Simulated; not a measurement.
# AlRh: phonons at three volumes

AlRh (space group Pm3̄m, No. 221), with a = 2.972 Å. Phonons computed with PBEsol in the unnamed code at this volume V and at 0.97 and 1.03 V.

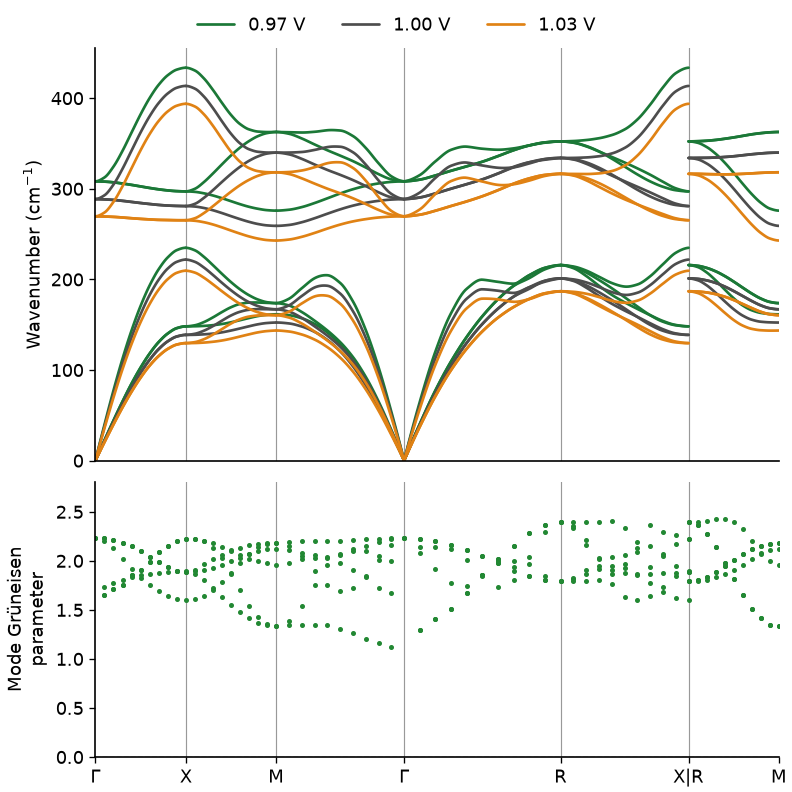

From 97 to 103 % of the volume the highest frequency goes from 434 cm⁻¹ to 394 cm⁻¹. Every branch softens as the crystal expands. The lower panel gives the mode Grüneisen parameters, −d ln ω / d ln V, one dot for each branch and wavevector. Their median on this path is 1.98.

The structure is taken as given: this run doesn't tell whether it is the form that the compound takes at room conditions.

Wall times in the study that this comes from, which may hold more runs than are used here (unnamed code, PBEsol, AlRh, 2 atoms, cutoff 420 eV), all on 4 threads of Arm Neoverse V2, shared host:

| run | k-mesh | q-mesh | runs | wall time |
| --- | --- | --- | --- | --- |
| SCF | 6×6×6 | – | 1 | 0.35 s |
| cell relaxation | 12×12×12 | – | 2 | 1.6 to 2.3 s each |
| DFPT phonons | 12×12×12 | – | 1 | 4.5 s |
| DFPT phonons | 12×12×12 | 4×4×4 | 3 | 1.8 to 2.3 min each |
| SCF | 12×12×12 | – | 2 | 0.5 to 0.57 s each |
